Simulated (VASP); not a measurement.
# Zone-centre vibrations of AlP

AlP, cubic, space group F4̄3m (No. 216), with a = 5.538 Å. The modes were computed with RPBE in VASP (10 × 10 × 10 k-points), at the computed lattice constants. Each line is drawn with a width of 6 cm⁻¹, chosen for the plot; the lines are those of transverse modes, and the longitudinal ones of polar modes lie higher.

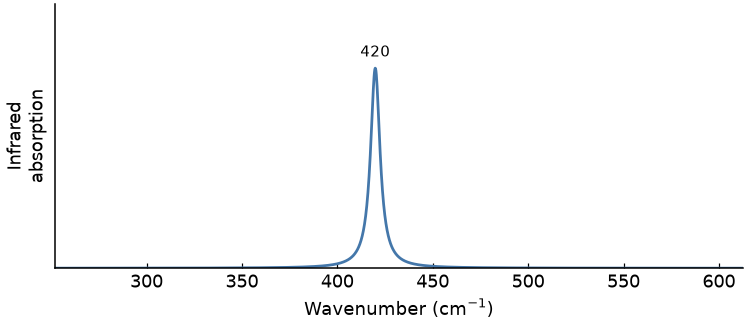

With two atoms in the primitive cell there are 3 optical modes. The two transverse ones lie at 419.9 cm⁻¹; the longitudinal one is lifted by its electric field.

Cost of the run (VASP, DFPT phonons and dielectric response, RPBE, AlP, 2 atoms, k-mesh 10×10×10, cutoff 450 eV): 37 s of wall time on 8 MPI ranks of Intel Xeon 6975P-C (Granite Rapids), shared host.
